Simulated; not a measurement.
# NaVF₃: which moments are parallel?

NaVF₃ (space group Pm3̄m, No. 221). Collinear spins, PBEsol+U. Red arrows stand for moments up, blue ones for moments down; the arrows' direction in space is only a way to draw them. Other atoms are drawn small. Thin lines mark a cell that repeats in the calculation.

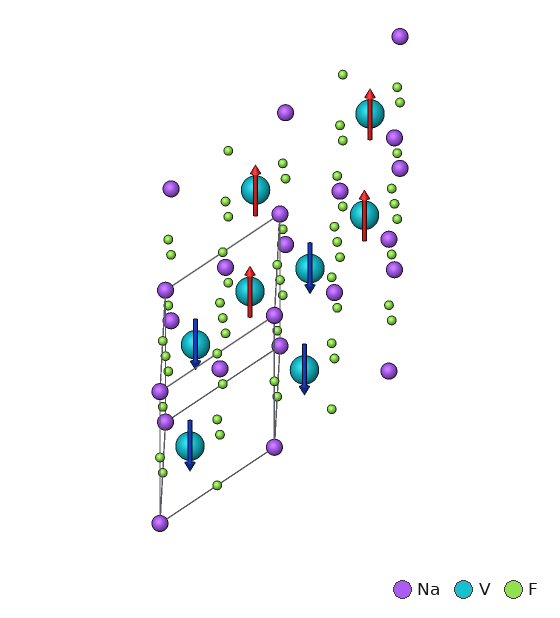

The V atoms carry 2.24 μB each, as the program attributes them to the atoms. Counted once each, as many moments point up as down, so the order is antiferromagnetic; the picture shows some atoms more than once. Seen from any one V atom, all six V at 4.17 Å are antiparallel; all twelve V at 5.89 Å are parallel. Whether this order is the lowest in energy takes runs of other orders to tell.

Measured cost: 4 s on 4 threads of Arm Neoverse V2, shared host (SCF, PBEsol+U, spin-polarised, NaVF3, 10 atoms, k-mesh 4×8×8, cutoff 420 eV).
